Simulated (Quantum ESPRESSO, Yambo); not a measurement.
# GaP (P6_3mc): G0W0 with Yambo, start to end, part 3 of 3

Aim: the G0W0 gap of GaP (P6_3mc) on LDA, step by step.

Quantum ESPRESSO 7.5 and Yambo 5.3.0; LDA and many-body steps on it, plane waves. Known limits of the many-body steps: not at the basis limit; no spin-orbit coupling.

So far. Step 3 (Bands along the symmetry lines): The gap is 1.194 eV, as in the run before at this level. Step 4 (Empty states on the mesh, 6×6×4 mesh, 81 bands): On this mesh the gap is 1.194 eV.

### 6. Screening and self-energy, 6×6×4 mesh, 81 bands, screening to 88.4 eV

Now the one-shot GW correction: screening in the RPA, then the self-energy of the levels asked for.

This step: G0W0 on LDA, plane waves, norm-conserving pseudopotentials.

File gw1.in:

```
HF_and_locXC
gw0
dyson
ppa
em1d
rim_cut
RandQpts= 1000000
RandGvec= 1 RL
EXXRLvcs= 104 Ry
VXCRLvcs= 416 Ry
Chimod= "HARTREE"
% BndsRnXp
 1 | 81 |
%
NGsBlkXp= 6.5 Ry
% LongDrXp
 1 | 1 | 1 |
%
% GbndRnge
 1 | 81 |
%
DysSolver= "n"
ExtendOut
PPAPntXp= 27.21138 eV
% QPkrange
 1 | 1 | 25 | 28 |
%
```

Run with:

```
> OMP_NUM_THREADS=1 mpirun -n 4 yambo -F gw1.in -J gw1 -C gw1 > gw1.log
```

Log:

```text
 Yambo, version 5.3.0

 [02] CORE Variables Setup
 =========================

  [... cell, symmetries and grids as in the set-up ...]

  [02.05] Energies & Occupations
  ==============================

  [X] === General ===
  [X] Electronic Temperature                        :  0.000000  0.000000 [eV K]
  [X] Bosonic    Temperature                        :  0.000000  0.000000 [eV K]
  [X] Finite Temperature mode                       : no
  [X] El. density                                   :  0.64242E+24 [cm-3]
  [X] Fermi Level                                   :  8.059425 [eV]

  [X] === Gaps and Widths ===
  [X] Conduction Band Min                           :  1.193854 [eV]
  [X] Valence Band Max                              :  0.000000 [eV]
  [X] Filled Bands                                  :  26
  [X] Empty Bands                                   :   27   81
  [X] Direct Gap                                    :  1.193854 [eV]
  [X] Direct Gap localized at k                     :  1
  [X] Indirect Gap                                  :  1.193854 [eV]
  [X] Indirect Gap between kpts                     :  1  1
  [X] Last valence band width                       :  2.909658 [eV]
  [X] 1st conduction band width                     :  1.947008 [eV]

 [03] Transferred momenta grid and indexing
 ==========================================

 IBZ Q-points                                      :  24
 BZ  Q-points                                      :  144

 K/Q-points units:
 rlu = crystal or reduced units; cc = cartesian coordinates; iku = interal k-units

 Q [ 1]         [rlu]:  0.000000  0.000000  0.000000
 Q [ 2]         [rlu]:  0.000000  0.000000  0.250000
 Q [ 3]         [rlu]:  0.000000  0.000000 -0.500000
 Q [ 4]         [rlu]:  0.20469E-16  0.16667       0.0000
 Q [ 5]         [rlu]:  0.20469E-16  0.16667      0.25000
 Q [ 6]         [rlu]:  0.20469E-16  0.16667     -0.50000
 Q [ 7]         [rlu]:  0.40939E-16  0.33333       0.0000
 Q [ 8]         [rlu]:  0.40939E-16  0.33333      0.25000
 Q [ 9]         [rlu]:  0.40939E-16  0.33333     -0.50000
 Q [10]         [rlu]: -0.61408E-16 -0.50000       0.0000
     [... 12 further rows ...]
 Q [23]         [rlu]: -0.40939E-16 -0.33333      0.25000
 Q [24]         [rlu]: -0.166667 -0.333333  0.250000

 [04] Coloumb potential Random Integration (RIM)
 ===============================================

  [04.01] RIM initialization
  ==========================

  * Diagonal components only detected *

  8 x (sBL volume)        :  0.025228 [a.u.]
  sBZ random points       :  1000000
  Points outside the sBZ  :   7994252
  RL volume               :  0.454105 [a.u.]
  Integrated volume       :  0.454432 [a.u.]

  [04.02] RIM integrals
  =====================

  Gamma point sphere radius             :  0.053200 [a.u.]
  Points outside the sphere             :   799554
  [Int_sBZ(q=0) 1/q^2]*(Vol_sBZ)^(-1/3) =:  7.689225
                                 should be <:  7.795600

  Summary of Coulomb integrals for non-metallic bands |Q|[au] RIM/Bare

  Q [1] 0.100000E-4 0.986355 * Q [2] 0.131255 0.987371
  Q [4] 0.166561 1.086100 * Q [5] 0.212062 1.046242
  Q [22] 0.212062 1.046446 * Q [3] 0.262510 1.003238
  Q [13] 0.288492 1.030243 * Q [6] 0.310893 1.011373
  Q [14] 0.316947 1.022958 * Q [7] 0.333122 1.022475
  Q [23] 0.358048 1.018225 * Q [8] 0.358048 1.018186
  Q [15] 0.390050 1.011242 * Q [9] 0.424125 1.010168
  Q [16] 0.440679 1.013265 * Q [24] 0.459811 1.011584
  Q [17] 0.459811 1.011700 * Q [10] 0.499683 1.010353
  Q [18] 0.512942 1.008034 * Q [11] 0.516635 1.009430
  Q [12] 0.564442 1.006867 * Q [19] 0.576985 1.008087
  Q [20] 0.591725 1.007534 * Q [21] 0.633895 1.005931

 [05] Dipoles
 ============

  [05.01] Setup: observables and procedures
  =========================================

  [WARNING] [x,Vnl] slows the Dipoles computation. To neglect it rename the ns.kb_pp file

 [06] Dynamic Dielectric Matrix (PPA)
 ====================================

 [WR./gw1//ndb.pp]---------------------------------------------------------------
  Brillouin Zone Q/K grids (IBZ/BZ)                :   24  144   24  144
  RL vectors                                       :  11597 [WF]
  Coulomb cutoff potential                         : none
  Electronic Temperature                           :  0.000000 [K]
  Bosonic    Temperature                           :  0.000000 [K]
  PPA    diel. fun.  energies                      : Slater exchange(X)+Perdew & Wang(C)
  wavefunctions                                    : Slater exchange(X)+Perdew & Wang(C)
  Global Gauge                                     : length
  X matrix size                                    :  147
  X band range                                     :    1   81
  X e/h energy range                               : -1.000000 -1.000000 [eV]
  X Time ordering                                  : R
  X Hxc Kernel                                     : HARTREE
  X Drude frequency                                :  0.000000  0.000000
  X poles                                          :  100.0000 [o/o]
  RL vectors in the sum                            :  11597
  [r,Vnl] included                                 : yes
  Field direction                                  :  0.577350E-5  0.577350E-5  0.577350E-5
  BZ energy Double Grid                            : no
  BZ energy DbGd points                            : 0
  BZ Q point size factor                           : -1.000000
  X Optical Averaged directions                    : none

 [07] Local Exchange-Correlation + Non-Local Fock
 ================================================

 [VXC] Plane waves :   78359
 [EXS] Plane waves :   9849

 QP @ state[ 1 ] K range:  1  1
 QP @ state[ 1 ] b range:  25  28

 [xc] Functional : Slater exchange(X)+Perdew & Wang(C)
 [xc] LIBXC used to calculate xc functional
  PP Number of Atomic Species                      :  2
  NLCC RL compoments                               :   78359
  PP Number of Atomic Species                      :  2
  NLCC RL compoments                               :   78359

 [xc] E_xc :  -45.53481 [Ha]
      E_xc :  -91.06962 [Ry]

  Local XC kind (lXC) : Slater exchange(X)+Perdew & Wang(C)
  Non-Local XC kind (nlXC) : Hartree-Fock

  Corrections @ K [1] :  [eV]
 <25|nlXC|25> = -14.88406  0.13024E-17 <25|lXC|25> = -13.21695  0.18882E-15
 <26|nlXC|26> = -14.88399  0.24752E-18 <26|lXC|26> = -13.21690 -0.18882E-15
 <27|nlXC|27> = -8.084230  0.48186E-17 <27|lXC|27> = -12.27783  0.000000
 <28|nlXC|28> = -8.675928  0.31712E-17 <28|lXC|28> = -13.12085  0.000000

 [08] Dyson equation: Newton solver
 ==================================

  [08.01] G0W0 (W PPA)
  ====================

  [  GW  ] Bands range     :    1   81
  [GW/PPA] G damping       :  0.100000 [eV]

  QP @ state[ 1 ] K range:  1  1
  QP @ state[ 1 ] b range:  25  28

   Sc/G bands                                       :    1   81
   Sc/G damping                                     :  0.100000 ev
   Sc bands terminator                              : no
   Sx RL components                                 :   9849

   QP @ state[ 1 ] K range                          :  1  1
   QP @ state[ 1 ] b range                          :  25  28
   GF energies kind                                 : Slater exchange(X)+Perdew & Wang(C)
   GF WF`s kind                                     : Slater exchange(X)+Perdew & Wang(C)
   Xs energies kind                                 : Slater exchange(X)+Perdew & Wang(C)
   Xs WF`s kind                                     : Slater exchange(X)+Perdew & Wang(C)

 [11] Game Over & Game summary
```

Numbers from this step:

* G0W0 gap on the points computed: 2.224 eV
* starting gap on the mesh: 1.194 eV
* k of the valence top: 0, 0, 0
* k of the conduction bottom: 0, 0, 0
* least direct G0W0 gap on the computed points: 2.224 eV
* Z at the valence top: 0.7823
* Z at the conduction bottom: 0.7974

The gap on the mesh goes from 1.19 eV to 2.22 eV, a correction of +1.03 eV.

Limits: finite bands, cutoff and mesh; no spin-orbit coupling. v1 is the top filled band, c1 the lowest empty one. Levels before and after the correction, in eV, zero at the valence-band top of each column:

```
           conduction bottom  valence top
Kohn-Sham               1.19         0.00
     G0W0               2.22         0.00
```

```csv
,level,energy (eV)
Kohn-Sham,Γ v2-v1,0.000
Kohn-Sham,Γ c1,1.194
Kohn-Sham,Γ c2,1.613
G0W0,Γ v2-v1,0.000
G0W0,Γ c1,2.224
G0W0,Γ c2,2.769
```

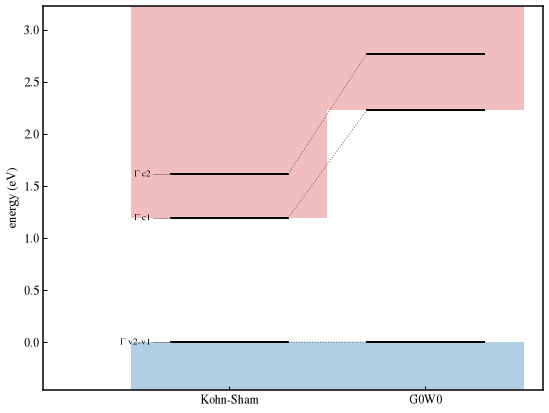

Levels before and after the correction. Shaded: valence and conduction bands.

### 7. Where the time went

Times are wall times on the hardware named with each run, good to a factor of about two.

```
                          step     time  memory (GiB)
                  ground state     36 s          0.54
bands along the symmetry lines     24 s          0.39
      empty states on the mesh     32 s          0.54
```

### 8. Results

```yaml
lda_gap: 1.19 eV, direct
g0w0_gap_on_the_mesh: 2.22 eV
gw_settings: 6×6×4 mesh, 81 bands, screening to 88.4 eV, Godby-Needs plasmon pole
known_limits: not at the basis limit; no spin-orbit coupling
```

**Reading.** G0W0 moves the gap on the mesh from 1.19 eV to 2.22 eV (+1.03 eV), with Z of 0.78 and 0.80 at the edges. Only 1 of the mesh's irreducible points was corrected, so a valley elsewhere could overtake. The dearest step here is «screening and self-energy». Bands and cutoff are finite, so the gap is not at the basis limit. The miss can reach some tenths of an eV and take either sign; the mesh is an error of its own. In the G0W0 run levels were corrected at 1 k point alone, so a gap called «on the mesh» is the least over those, and an edge elsewhere would be missed. The many-body steps are scalar-relativistic: spin-orbit coupling is not in them.

[Paths, hosts, dates, memory and timing lines, banners, echoed tables and standing remarks are left out of the program output.]

[Logs are printed without paths, hosts, clocks, repeated set-up lines and the standing remarks that a program may print on its own settings, such as how far it seeks lower states.]

[Runs of the session that timed out or met a known fault of the program may be left out.]

[Hosts, paths, dates, database ids (printed as entryN), source tags and the programs' standing remarks are cut or masked in the printed files.]
